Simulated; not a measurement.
# Ta on the Ge site in Ge₃N₄: how the atoms around it move

Ta on the Ge site in Ge₃N₄, a crystal with space group P6₃/m: charge state −1, in a supercell of 56 atoms. The atoms were relaxed with PBEsol.

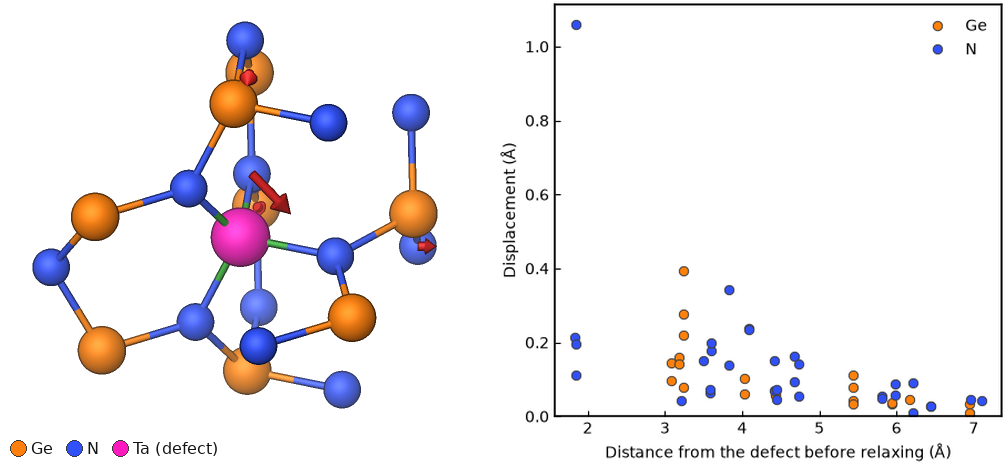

Left: the surroundings of the defect before relaxing, with arrows that show the displacements. Right: how far each other atom moves.

The nearest neighbours of the Ta atom are four N. Some of them move toward it and others away: N from 1.84–1.85 Å to 1.82–2.09 Å. Most of their motion is sideways: the closest two of them approach each other from 2.91 to 2.68 Å. Ta itself leaves the site's centre by 0.23 Å. The largest displacement of another atom is 1.06 Å; beyond 4.0 Å, half the shortest distance between a defect and its periodic image, no atom moves by more than 0.24 Å.

Run time: 3.1 min on 4 threads of Intel Xeon at 2.60GHz (Ice Lake), shared host (relaxation of atoms, PBEsol, TaGe23N32, 56 atoms, charge -1, k-mesh 1×1×1, cutoff 420 eV).
